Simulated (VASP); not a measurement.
# Neighbours in GaNi, shell by shell

GaNi, cubic, space group Pm3̄m (No. 221), a = 2.874 Å. The picture shows the structure after relaxing cell and atoms with PBEsol in VASP.

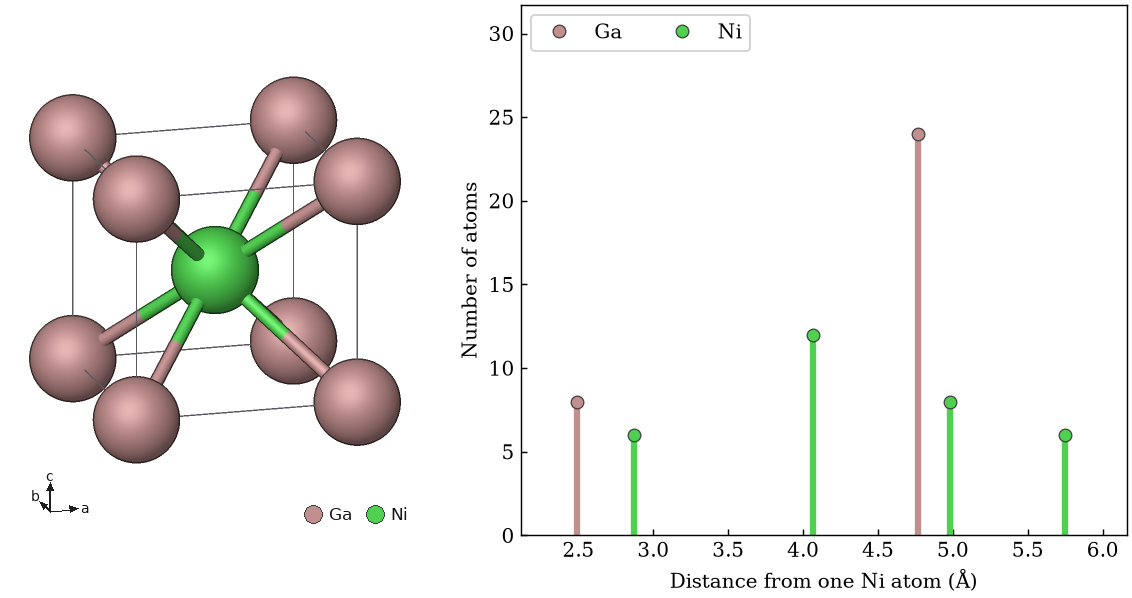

Counting outward from one Ni, the atoms come in shells: 8 Ga at 2.49 Å, 6 Ni at 2.87 Å, 12 Ni at 4.06 Å and 24 Ga at 4.77 Å. A pair distribution function has its peaks at these distances, each broadened by the atoms' motion. The nearest other Ni atoms lie 2.87 Å away, 1.15 times as far as the first shell.

```
distance (Å)  element  atoms
       2.489       Ga      8
       2.874       Ni      6
       4.065       Ni     12
       4.766       Ga     24
       4.978       Ni      8
       5.748       Ni      6
```

The run (VASP, cell relaxation, PBEsol, spin-polarised, GaNi, 2 atoms, k-mesh 7×7×7, cutoff 520 eV) took 11 s on 2 MPI ranks of Intel Xeon 6975P-C (Granite Rapids), shared host.
